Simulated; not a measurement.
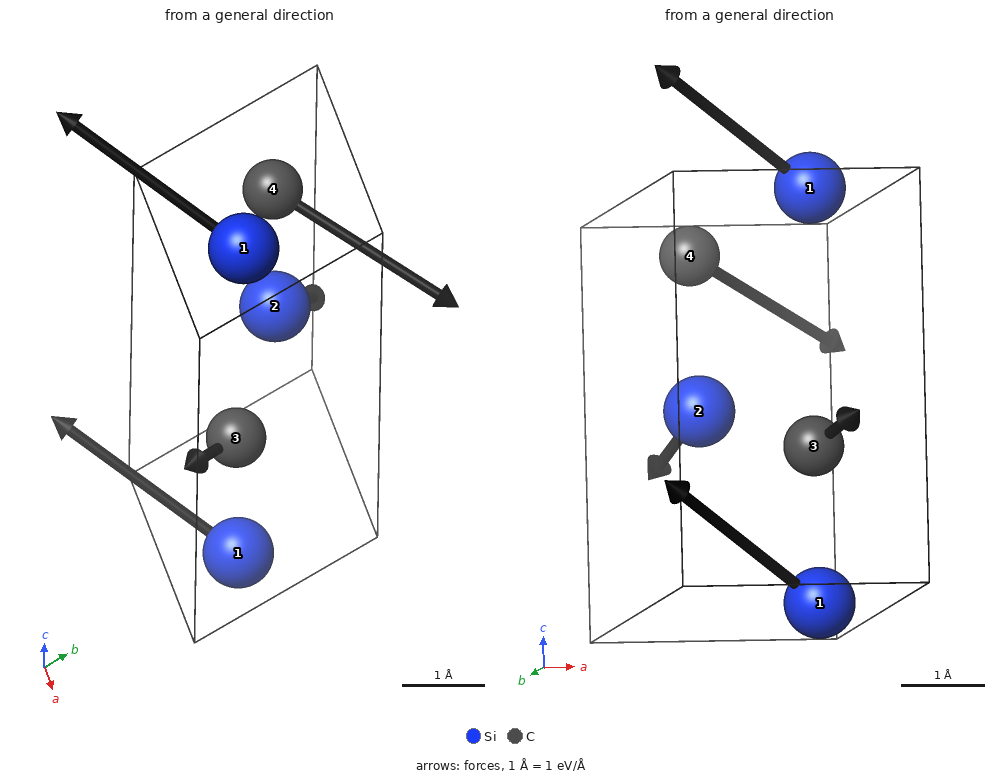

This spheres-only model is shown from two general directions. The cell (the run's own, in a reduced setting) is outlined; an atom on or near a face, edge or corner is repeated at each equivalent position. The arrows are the computed forces on the atoms.

System: SiC. Level of theory and settings: DFT r2SCAN, scalar-relativistic, plane waves, PAW, a cutoff energy of 500 eV, k-points about 0.20 Å⁻¹ apart, Gaussian smearing of 0.05 eV, no spin polarisation.

Question: Would an optimiser stop at this geometry?

Answer: No. The atoms still feel forces of up to about 2.4 eV/Å, far above a usual threshold of 0.01 to 0.03 eV/Å.

Question: How large is the mean force on each element?

Answer: Mean magnitudes: about Si 1.6 eV/Å, C 1.6 eV/Å.

It goes back to a structure as deposited in the Crystallography Open Database. The cell was then strained or its atoms displaced on purpose. An electronic-structure calculation with the program was run on it.

The r2SCAN single point behind this (4 atoms in its input) needed 38 s on one thread of Intel Xeon Platinum 8488C (Sapphire Rapids), with a peak memory of 0.75 GiB. The host was shared, and the program was a development build.
